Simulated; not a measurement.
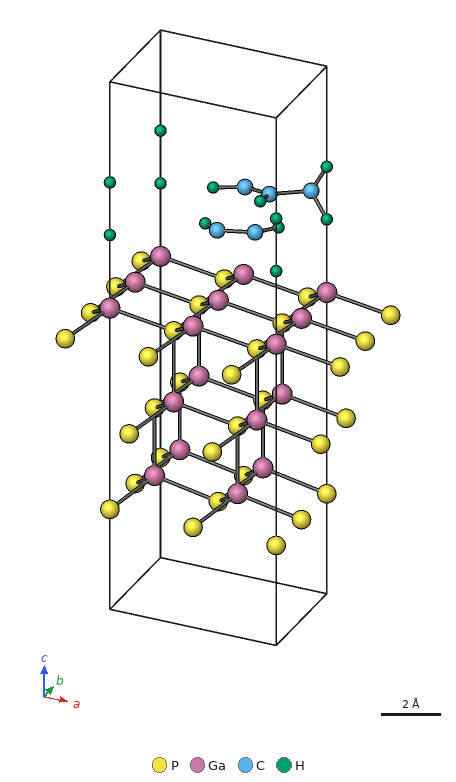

**Figure 1.** The starting structure (ball-and-stick view of the cell of the calculation, with the vacuum cut short, seen slightly off an axis; bonded neighbours outside the cell are drawn too). An atom can appear more than once, as a periodic image.

## Geometry relaxation, with input and output: Ga12P12H6C5 (part 1 of 5)

The run: geometry relaxation of Ga12P12H6C5 (slab, 35 atoms in the cell). Method and program: DFT PBE+D3(BJ), scalar-relativistic, plane waves, PAW, no spin polarisation.

The structure derives from an entry of the Crystallography Open Database. The input holds or restrains some coordinates. Forces given for the steps count only the free coordinates. It belongs to a series of runs on one base structure; here: 1 cyclopentadiene a cell, flat, over a top Ga site.

## Output
```
Engine: dft, aarch64-unknown-linux-gnu
Pseudopotentials: kind: paw
Pseudopotential: P, paw, valence charge 5, recommended cutoff 420 eV (normal), P.paw
Pseudopotential: Ga, paw, valence charge 13, recommended cutoff 420 eV (normal), Ga.paw
Pseudopotential: C, paw, valence charge 4, recommended cutoff 420 eV (normal), C.paw
Pseudopotential: H, paw, valence charge 1, recommended cutoff 420 eV (normal), H.paw
Functional definition: PBE
  parameter kappa = 0.804
  parameter beta = 0.06672455060314922
  exchange = pbe_x(kappa = kappa, mu = beta*pi^2/3)
  correlation = pbe_c(beta = beta)
Crystal: 35 atoms, lattice volume = 1382.367 Å³
Basis set: ecut = 420 eV, 26963 PW (Γ), exchange–correlation on 108×108×360 points (8 copies of the dense FFT grid, shifted against one another)
Bands: 156, of which v1, the nominal top of the filled ones, is band 121 counted from 1 (120 counted from 0)
Symmetry: 1 space group operations
Space group: P1 (ITA 1), of the structure as read, at distance tolerance 1.1e-4 Å
k-points: 5 of 9 (time reversal used)
Non-local potential: P, projectors of the file, l = 0: 2, l = 1: 2, l = 2: 2
Non-local potential: Ga, projectors of the file, l = 0: 2, l = 1: 2, l = 2: 3, l = 3: 1
Non-local potential: C, projectors of the file, l = 0: 2, l = 1: 2, l = 2: 1
Non-local potential: H, projectors of the file, l = 0: 2, l = 1: 1
PAW form: soft (Blöchl's): semilocal exchange-correlation on the pseudo side does not see the compensation charge
PAW one-centre angular grid: P, 110 points (default); XC on 64 Gauss nodes
PAW one-centre angular grid: Ga, 590 points (default); XC on 64 Gauss nodes
PAW one-centre angular grid: C, 110 points (default); XC on 64 Gauss nodes
PAW one-centre angular grid: H, 110 points (default); XC on 64 Gauss nodes
Initial density: superposition of atomic densities (neutral atoms: chi_scale 0, normalization atom), corrected by the library's trained network
Initial wavefunctions: pseudopotential atomic-orbital guess
Functional: x = pbe(κ = 0.804, μ = 0.2195149727645171), c = pbe(β = 0.06672455060314922)
SCF iter   1: F=—  HF=-55822.094671 eV  |F-HF|=—  |Δ(HF+E_count)|=         —  Δρ=2.43e-3  dr2=6.22e-1  ethr=1.77e-3  p=0.594 e·Å  D=7.78e-2 V/Å  ΔV_dip=-2.09 eV  dr2_dipole=2.73e-1  V_vac-E_F(+/−)=3.86/5.96 eV  ⟨swp⟩=7.8  Hψ=3780  notcnv=0  defer=62
efield: sawtooth ramp at fractional position 0.9893 (placed from the atoms, in the widest stretch of the axis that holds none; the zero of the levels goes with the place), width 0.0400; the density the first Hamiltonian is built on has a dipole p = 0.594 e·Å; the dipole correction subtracts the counter field D = 7.78e-2 V/Å, which shifts the + side's vacuum level by -2.09 eV against the − side's; the planar-averaged density in the ramp window peaks in size at 2.2e-5 e/Å³
preconditioner: auto → LDOS  [metal: Δε(μ)=0.050 eV  Ē_g=13.629 eV  σ=0.050 eV  W_gap=0.48  n_scr=214 (ndim 8)  ℏωp=15.5 eV  f_vac=0.537  D(μ)=11.41/eV (n_scr^D=52)  β→1.0]
SCF iter   2: F=—  HF=-55822.067943 eV  |F-HF|=—  |Δ(HF+E_count)|=   2.67e-2  Δρ=2.16e-3  dr2=7.31e-1  ethr=2.57e-4  p=0.836 e·Å  D=1.09e-1 V/Å  ΔV_dip=-2.94 eV  dr2_dipole=3.28e-1  V_vac-E_F(+/−)=3.17/6.11 eV  ⟨swp⟩=2.8  Hψ=1188  notcnv=0  defer=141
SCF iter   3: F=—  HF=-55822.045598 eV  |F-HF|=—  |Δ(HF+E_count)|=   2.23e-2  Δρ=7.47e-4  dr2=2.37e-2  ethr=2.57e-4  p=0.774 e·Å  D=1.01e-1 V/Å  ΔV_dip=-2.72 eV  dr2_dipole=3.85e-5  V_vac-E_F(+/−)=3.33/6.05 eV  ⟨swp⟩=2.0  Hψ=918  notcnv=0  defer=141
SCF iter   4: F=—  HF=-55822.044893 eV  |F-HF|=—  |Δ(HF+E_count)|=   7.05e-4  Δρ=7.12e-4  dr2=2.25e-2  ethr=9.78e-6  p=0.803 e·Å  D=1.05e-1 V/Å  ΔV_dip=-2.83 eV  dr2_dipole=4.90e-3  V_vac-E_F(+/−)=3.23/6.06 eV  ⟨swp⟩=2.0  Hψ=1371  notcnv=0  defer=141
SCF iter   5: F=—  HF=-55822.043120 eV  |F-HF|=—  |Δ(HF+E_count)|=   1.77e-3  Δρ=3.93e-4  dr2=9.23e-3  ethr=9.28e-6  p=0.803 e·Å  D=1.05e-1 V/Å  ΔV_dip=-2.83 eV  dr2_dipole=2.70e-3  V_vac-E_F(+/−)=3.23/6.06 eV  ⟨swp⟩=2.0  Hψ=1252  notcnv=0  defer=141
SCF iter   6: F=—  HF=-55822.042465 eV  |F-HF|=—  |Δ(HF+E_count)|=   6.55e-4  Δρ=1.14e-4  dr2=7.93e-4  ethr=3.82e-6  p=0.804 e·Å  D=1.05e-1 V/Å  ΔV_dip=-2.83 eV  dr2_dipole=2.28e-4  V_vac-E_F(+/−)=3.22/6.05 eV  ⟨swp⟩=2.0  Hψ=1242  notcnv=0  defer=141
SCF iter   7: F=—  HF=-55822.042453 eV  |F-HF|=—  |Δ(HF+E_count)|=   1.24e-5  Δρ=4.68e-5  dr2=7.78e-5  ethr=3.28e-7  p=0.804 e·Å  D=1.05e-1 V/Å  ΔV_dip=-2.83 eV  dr2_dipole=9.53e-6  V_vac-E_F(+/−)=3.22/6.05 eV  ⟨swp⟩=2.0  Hψ=1349  notcnv=0  defer=141
SCF iter   8: F=-55822.042452 eV  HF=-55822.042459 eV  |F-HF|=7.32e-6  |Δ(HF+E_count)|=   5.80e-6  Δρ=2.03e-5  dr2=1.64e-5  ethr=1.65e-8  p=0.804 e·Å  D=1.05e-1 V/Å  ΔV_dip=-2.83 eV  dr2_dipole=1.23e-7  V_vac-E_F(+/−)=3.22/6.05 eV  ⟨swp⟩=25.0  Hψ=10190  notcnv=0
SCF 1 converged in 8 iterations: F = -55822.042452 eV  dr2 = 1.64e-5
  greatest PAW one-centre occupation: 0.994 electrons in one spin orbital (limit 2), on the Ga atom at site 21 (counted from 0), in its partial waves of l = 2
relax step   1: F+E_penalty+E_count = -55822.04245159 eV  Δ(F+E_penalty+E_count) = +0.000e0 eV  max|allowed force component| = 1.558e0 eV/Å  Δτ_max = 0.0000 Å  (8 SCF iters, dr2 threshold 4.00e-5 eV, accepted)
Initial density: handed on by an earlier stage of this run
Initial wavefunctions: those handed on with the density
iter 1 solved again at ethr=3.89e-4 eV; its pass at ethr=3.10e-3 eV (dr2=9.40e-1 eV) is discarded
SCF iter   1: F=—  HF=-55822.433235 eV  |F-HF|=—  |Δ(HF+E_count)|=         —  Δρ=1.03e-2  dr2=9.68e-1  ethr=3.89e-4  p=0.804 e·Å  D=1.05e-1 V/Å  ΔV_dip=-2.83 eV  dr2_dipole=7.05e-6  V_vac-E_F(+/−)=3.25/6.08 eV  ⟨swp⟩=1.6  Hψ=2921  notcnv=0  defer=131
efield: sawtooth ramp at fractional position 0.9893 (handed on by an earlier solve), width 0.0400; the density the first Hamiltonian is built on has a dipole p = 0.804 e·Å; the dipole correction subtracts the counter field D = 1.05e-1 V/Å, which shifts the + side's vacuum level by -2.83 eV against the − side's; the planar-averaged density in the ramp window peaks in size at 5.9e-6 e/Å³
preconditioner: auto → LDOS  [insulator: Δε(μ)=0.056 eV  Ē_g=13.560 eV  σ=0.050 eV  W_gap=0.57  n_scr=214 (ndim 8)  ℏωp=15.5 eV  f_vac=0.538  D(μ)=11.82/eV (n_scr^D=52)  ε∞_Penn≈2.3  β→1.0]
SCF iter   2: F=—  HF=-55822.301475 eV  |F-HF|=—  |Δ(HF+E_count)|=   1.32e-1  Δρ=3.99e-3  dr2=4.30e-1  ethr=3.89e-4  p=0.860 e·Å  D=1.13e-1 V/Å  ΔV_dip=-3.03 eV  dr2_dipole=1.13e-2  V_vac-E_F(+/−)=3.02/6.05 eV  ⟨swp⟩=3.8  Hψ=1560  notcnv=0  defer=131
SCF iter   3: F=—  HF=-55822.179742 eV  |F-HF|=—  |Δ(HF+E_count)|=   1.22e-1  Δρ=6.81e-4  dr2=8.81e-3  ethr=1.78e-4  p=0.787 e·Å  D=1.03e-1 V/Å  ΔV_dip=-2.77 eV  dr2_dipole=6.00e-8  V_vac-E_F(+/−)=3.30/6.07 eV  ⟨swp⟩=3.0  Hψ=1380  notcnv=0  defer=138
SCF iter   4: F=—  HF=-55822.178573 eV  |F-HF|=—  |Δ(HF+E_count)|=   1.17e-3  Δρ=2.58e-4  dr2=2.58e-3  ethr=3.64e-6  p=0.799 e·Å  D=1.05e-1 V/Å  ΔV_dip=-2.81 eV  dr2_dipole=2.55e-6  V_vac-E_F(+/−)=3.26/6.07 eV  ⟨swp⟩=3.0  Hψ=1431  notcnv=0  defer=141
SCF iter   5: F=—  HF=-55822.178273 eV  |F-HF|=—  |Δ(HF+E_count)|=   3.00e-4  Δρ=1.50e-4  dr2=9.30e-4  ethr=1.07e-6  p=0.798 e·Å  D=1.04e-1 V/Å  ΔV_dip=-2.81 eV  dr2_dipole=1.86e-5  V_vac-E_F(+/−)=3.26/6.07 eV  ⟨swp⟩=2.0  Hψ=1267  notcnv=0  defer=141
SCF iter   6: F=—  HF=-55822.178195 eV  |F-HF|=—  |Δ(HF+E_count)|=   7.80e-5  Δρ=1.05e-4  dr2=5.96e-4  ethr=3.84e-7  p=0.802 e·Å  D=1.05e-1 V/Å  ΔV_dip=-2.83 eV  dr2_dipole=6.15e-5  V_vac-E_F(+/−)=3.24/6.07 eV  ⟨swp⟩=2.0  Hψ=1335  notcnv=0  defer=141
SCF iter   7: F=-55822.178078 eV  HF=-55822.178107 eV  |F-HF|=2.87e-5  |Δ(HF+E_count)|=   8.79e-5  Δρ=3.76e-5  dr2=5.32e-5  ethr=4.13e-8  p=0.805 e·Å  D=1.05e-1 V/Å  ΔV_dip=-2.84 eV  dr2_dipole=1.61e-6  V_vac-E_F(+/−)=3.23/6.07 eV  ⟨swp⟩=23.0  Hψ=9322  notcnv=0
SCF 2 converged in 7 iterations: F = -55822.178078 eV  dr2 = 5.32e-5
[... from here on the iterations of each SCF are left out, up to the last one ...]
  Residual-converged pass: ⟨swp⟩=1.2  Hψ=801  notcnv=0  max |occ|·‖R‖ = 7.0e-9 eV (tolerance 1.0e-8 eV)  dr2=5.32e-5  dr2_onsite=5.50e-7  max |Δocc| = 6.9e-11
relax step   2: F+E_penalty+E_count = -55822.17807812 eV  Δ(F+E_penalty+E_count) = -1.356e-1 eV  max|allowed force component| = 4.173e-1 eV/Å  Δτ_max = 0.1831 Å  (7 SCF iters, dr2 threshold 1.00e-4 eV, accepted)
[... from here on the SCF iterations and repeated set-up lines of each step are left out, up to the last step ...]
SCF 3 converged in 9 iterations: F = -55822.239213 eV  dr2 = 6.72e-6
relax step   3: F+E_penalty+E_count = -55822.23921275 eV  Δ(F+E_penalty+E_count) = -6.113e-2 eV  max|allowed force component| = 1.961e-1 eV/Å  Δτ_max = 0.1961 Å  (9 SCF iters, dr2 threshold 1.09e-5 eV, accepted)
SCF 4 converged in 12 iterations: F = -55822.332981 eV  dr2 = 9.54e-7
relax step   4: F+E_penalty+E_count = -55822.33298107 eV  Δ(F+E_penalty+E_count) = -9.377e-2 eV  max|allowed force component| = 4.685e-1 eV/Å  Δτ_max = 0.1929 Å  (12 SCF iters, dr2 threshold 2.76e-6 eV, accepted)
SCF 5 converged in 10 iterations: F = -55822.483547 eV  dr2 = 3.02e-5
relax step   5: F+E_penalty+E_count = -55822.48354740 eV  Δ(F+E_penalty+E_count) = -1.506e-1 eV  max|allowed force component| = 6.707e-1 eV/Å  Δτ_max = 0.1930 Å  (10 SCF iters, dr2 threshold 4.85e-5 eV, accepted)
SCF 6 converged in 9 iterations: F = -55822.658997 eV  dr2 = 4.21e-5
relax step   6: F+E_penalty+E_count = -55822.65899690 eV  Δ(F+E_penalty+E_count) = -1.754e-1 eV  max|allowed force component| = 6.234e-1 eV/Å  Δτ_max = 0.1947 Å  (9 SCF iters, dr2 threshold 1.00e-4 eV, accepted)
SCF 7 converged in 10 iterations: F = -55822.728256 eV  dr2 = 9.38e-5
relax step   7: F+E_penalty+E_count = -55822.72825566 eV  Δ(F+E_penalty+E_count) = -6.926e-2 eV  max|allowed force component| = 5.232e-1 eV/Å  Δτ_max = 0.1946 Å  (10 SCF iters, dr2 threshold 1.00e-4 eV, accepted)
SCF 8 converged in 9 iterations: F = -55822.801634 eV  dr2 = 4.25e-5
relax step   8: F+E_penalty+E_count = -55822.80163432 eV  Δ(F+E_penalty+E_count) = -7.338e-2 eV  max|allowed force component| = 1.733e-1 eV/Å  Δτ_max = 0.2000 Å  (9 SCF iters, dr2 threshold 1.00e-4 eV, accepted)
SCF 9 converged in 10 iterations: F = -55822.767091 eV  dr2 = 3.22e-6
relax step   9: F+E_penalty+E_count = -55822.76709065 eV  Δ(F+E_penalty+E_count) = +3.454e-2 eV  max|allowed force component| = 3.923e-1 eV/Å  Δτ_max = 0.1949 Å  (10 SCF iters, dr2 threshold 3.30e-6 eV, rejected (line search))
SCF 10 converged in 19 iterations: F = -55822.818936 eV  dr2 = 1.15e-8
relax step  10: F+E_penalty+E_count = -55822.81893649 eV  Δ(F+E_penalty+E_count) = -1.730e-2 eV  max|allowed force component| = 5.821e-2 eV/Å  Δτ_max = 0.0957 Å  (19 SCF iters, accepted)
SCF 11 converged in 14 iterations: F = -55822.830437 eV  dr2 = 6.81e-8
relax step  11: F+E_penalty+E_count = -55822.83043682 eV  Δ(F+E_penalty+E_count) = -1.150e-2 eV  max|allowed force component| = 4.554e-2 eV/Å  Δτ_max = 0.1000 Å  (14 SCF iters, accepted)
SCF 12 converged in 13 iterations: F = -55822.843516 eV  dr2 = 5.40e-8
relax step  12: F+E_penalty+E_count = -55822.84351638 eV  Δ(F+E_penalty+E_count) = -1.308e-2 eV  max|allowed force component| = 4.633e-2 eV/Å  Δτ_max = 0.1463 Å  (13 SCF iters, accepted)
SCF 13 converged in 13 iterations: F = -55822.856964 eV  dr2 = 7.87e-8
relax step  13: F+E_penalty+E_count = -55822.85696419 eV  Δ(F+E_penalty+E_count) = -1.345e-2 eV  max|allowed force component| = 5.143e-2 eV/Å  Δτ_max = 0.1955 Å  (13 SCF iters, accepted)
SCF 14 converged in 9 iterations: F = -55822.871504 eV  dr2 = 2.25e-6
relax step  14: F+E_penalty+E_count = -55822.87150436 eV  Δ(F+E_penalty+E_count) = -1.454e-2 eV  max|allowed force component| = 7.370e-2 eV/Å  Δτ_max = 0.1941 Å  (9 SCF iters, dr2 threshold 2.65e-6 eV, accepted)
SCF 15 converged in 9 iterations: F = -55822.887439 eV  dr2 = 2.68e-6
relax step  15: F+E_penalty+E_count = -55822.88743925 eV  Δ(F+E_penalty+E_count) = -1.593e-2 eV  max|allowed force component| = 1.039e-1 eV/Å  Δτ_max = 0.1905 Å  (9 SCF iters, dr2 threshold 5.43e-6 eV, accepted)
SCF 16 converged in 8 iterations: F = -55822.904356 eV  dr2 = 5.87e-6
relax step  16: F+E_penalty+E_count = -55822.90435552 eV  Δ(F+E_penalty+E_count) = -1.692e-2 eV  max|allowed force component| = 1.165e-1 eV/Å  Δτ_max = 0.1971 Å  (8 SCF iters, dr2 threshold 1.08e-5 eV, accepted)
SCF 17 converged in 9 iterations: F = -55822.916883 eV  dr2 = 6.61e-6
relax step  17: F+E_penalty+E_count = -55822.91688309 eV  Δ(F+E_penalty+E_count) = -1.253e-2 eV  max|allowed force component| = 1.708e-1 eV/Å  Δτ_max = 0.1949 Å  (9 SCF iters, dr2 threshold 1.36e-5 eV, accepted)
SCF 18 converged in 7 iterations: F = -55822.929847 eV  dr2 = 1.34e-5
relax step  18: F+E_penalty+E_count = -55822.92984686 eV  Δ(F+E_penalty+E_count) = -1.296e-2 eV  max|allowed force component| = 1.543e-1 eV/Å  Δτ_max = 0.1922 Å  (7 SCF iters, dr2 threshold 2.92e-5 eV, accepted)
SCF 19 converged in 7 iterations: F = -55822.935118 eV  dr2 = 3.86e-6
relax step  19: F+E_penalty+E_count = -55822.93511770 eV  Δ(F+E_penalty+E_count) = -5.271e-3 eV  max|allowed force component| = 1.537e-1 eV/Å  Δτ_max = 0.1774 Å  (7 SCF iters, dr2 threshold 1.94e-5 eV, accepted)
SCF 20 converged in 6 iterations: F = -55822.938394 eV  dr2 = 5.62e-6
relax step  20: F+E_penalty+E_count = -55822.93839399 eV  Δ(F+E_penalty+E_count) = -3.276e-3 eV  max|allowed force component| = 1.217e-1 eV/Å  Δτ_max = 0.1041 Å  (6 SCF iters, dr2 threshold 1.93e-5 eV, accepted)
SCF 21 converged in 9 iterations: F = -55822.941633 eV  dr2 = 4.14e-6
relax step  21: F+E_penalty+E_count = -55822.94163266 eV  Δ(F+E_penalty+E_count) = -3.239e-3 eV  max|allowed force component| = 5.037e-2 eV/Å  Δτ_max = 0.1074 Å  (9 SCF iters, dr2 threshold 9.28e-6 eV, accepted)
SCF 22 converged in 12 iterations: F = -55822.943762 eV  dr2 = 5.70e-8
relax step  22: F+E_penalty+E_count = -55822.94376150 eV  Δ(F+E_penalty+E_count) = -2.129e-3 eV  max|allowed force component| = 3.633e-2 eV/Å  Δτ_max = 0.1218 Å  (12 SCF iters, accepted)
SCF 23 converged in 15 iterations: F = -55822.947792 eV  dr2 = 3.90e-8
relax step  23: F+E_penalty+E_count = -55822.94779239 eV  Δ(F+E_penalty+E_count) = -4.031e-3 eV  max|allowed force component| = 1.558e-1 eV/Å  Δτ_max = 0.1947 Å  (15 SCF iters, accepted)
SCF 24 converged in 9 iterations: F = -55822.955423 eV  dr2 = 7.03e-6
relax step  24: F+E_penalty+E_count = -55822.95542330 eV  Δ(F+E_penalty+E_count) = -7.631e-3 eV  max|allowed force component| = 2.061e-1 eV/Å  Δτ_max = 0.1982 Å  (9 SCF iters, dr2 threshold 1.26e-5 eV, accepted)
SCF 25 converged in 8 iterations: F = -55822.967654 eV  dr2 = 4.23e-5
relax step  25: F+E_penalty+E_count = -55822.96765388 eV  Δ(F+E_penalty+E_count) = -1.223e-2 eV  max|allowed force component| = 1.930e-1 eV/Å  Δτ_max = 0.1948 Å  (8 SCF iters, dr2 threshold 4.25e-5 eV, accepted)
SCF 26 converged in 9 iterations: F = -55822.986229 eV  dr2 = 1.68e-5
relax step  26: F+E_penalty+E_count = -55822.98622936 eV  Δ(F+E_penalty+E_count) = -1.858e-2 eV  max|allowed force component| = 2.534e-1 eV/Å  Δτ_max = 0.1931 Å  (9 SCF iters, dr2 threshold 3.26e-5 eV, accepted)
SCF 27 converged in 9 iterations: F = -55823.030895 eV  dr2 = 5.21e-5
relax step  27: F+E_penalty+E_count = -55823.03089519 eV  Δ(F+E_penalty+E_count) = -4.467e-2 eV  max|allowed force component| = 3.850e-1 eV/Å  Δτ_max = 0.1953 Å  (9 SCF iters, dr2 threshold 5.63e-5 eV, accepted)
SCF 28 converged in 9 iterations: F = -55823.138305 eV  dr2 = 3.71e-5
relax step  28: F+E_penalty+E_count = -55823.13830498 eV  Δ(F+E_penalty+E_count) = -1.074e-1 eV  max|allowed force component| = 8.123e-1 eV/Å  Δτ_max = 0.1950 Å  (9 SCF iters, dr2 threshold 1.00e-4 eV, accepted)
SCF 29 converged in 9 iterations: F = -55823.354378 eV  dr2 = 4.20e-5
relax step  29: F+E_penalty+E_count = -55823.35437806 eV  Δ(F+E_penalty+E_count) = -2.161e-1 eV  max|allowed force component| = 8.583e-1 eV/Å  Δτ_max = 0.1951 Å  (9 SCF iters, dr2 threshold 1.00e-4 eV, accepted)
SCF 30 converged in 8 iterations: F = -55823.705348 eV  dr2 = 7.90e-5
relax step  30: F+E_penalty+E_count = -55823.70534844 eV  Δ(F+E_penalty+E_count) = -3.510e-1 eV  max|allowed force component| = 1.117e0 eV/Å  Δτ_max = 0.1949 Å  (8 SCF iters, dr2 threshold 1.00e-4 eV, accepted)
SCF 31 converged in 7 iterations: F = -55824.001416 eV  dr2 = 6.43e-5
```

The PBE+D3(BJ) relaxation behind this (35 atoms in its input) took 46 min on 4 threads of Arm Neoverse V1, with a peak memory of 4.3 GiB. Launch command: `dft run input.yaml --threads 4 --pin off --max-ram 10240MiB --backend cpu --events-out ev --progress --plain --runs-dir out`. The host was shared, and the program was a development build.
